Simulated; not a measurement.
System: Mg.

The calculation's input:

```
crystal:
  lattice:
    - [3.12132932, 0.0, 0.0]
    - [-1.56066466, 2.7031504847, 0.0]
    - [0.0, 0.0, 5.0674795612]
  atoms:
    - { symbol: Mg, position: [0.6666666667, 0.3333333333, 0.75] }
    - { symbol: Mg, position: [0.3333333333, 0.6666666667, 0.25] }
hamiltonian:
  xc: { exchange: b88, correlation: pbe }
  pseudopotentials: { kind: paw, source: jth }
  dispersion: d3bjatm
kpoints:
  mp_grid: { grid: [10, 10, 5] }
scf:
  occupations: { method: gaussian, width: 0.05 }
output:
  forces: true
  stress: true
  eigenvalues: true
  write_density: true
  write_potential: true
  elf: true
  volumetric_format: npy
```

Command:

```sh
dft run input.yaml --threads 1 --pin off --max-ram 2560MiB --backend cpu --events-out ev --progress --plain --runs-dir out
```

Below, planes, directions and counts refer to the conventional cell (a = 3.12 Å, b = 3.12 Å, c = 5.07 Å, α = 90.00°, β = 90.00°, γ = 120.00°).

Space group P6₃/mmc.

Computed with an electronic-structure code, the program Kohn-Sham DFT of a periodic cell, BPBE with D3(BJ)-ATM, JTH PAW.

Predict the valence pseudo-density and electron localisation function between the atoms.

Answer. Mg–Mg (3.12 Å): ρ is about 0.11 e/Å³ halfway; the ELF reaches about 0.55 near the midpoint.

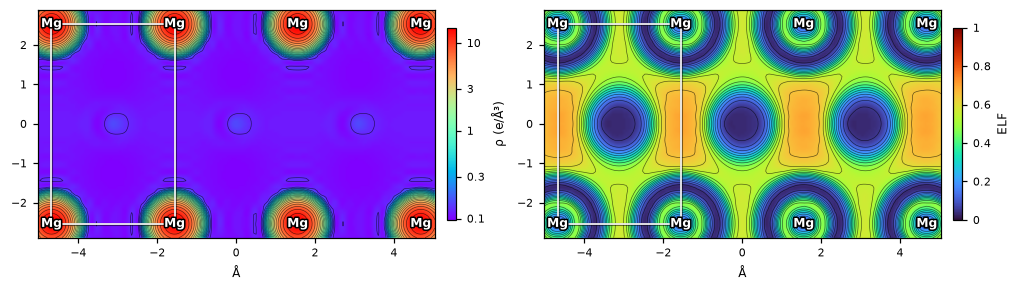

Computed valence pseudo-density and electron localisation function on the (100) plane of the conventional cell, in this order. Atoms just off the plane (Mg, 0.9 Å away) can leave unmarked features too.

The density is the valence pseudo-density of a PAW calculation; it isn't the true density close to the nuclei.

Time and hardware: the run behind this (2 atoms in its input) needed 5.4 s (wall time) on one thread of Arm Neoverse V1, with a peak memory of 0.34 GiB. The host was shared, so the time is rough. The program was a development build.
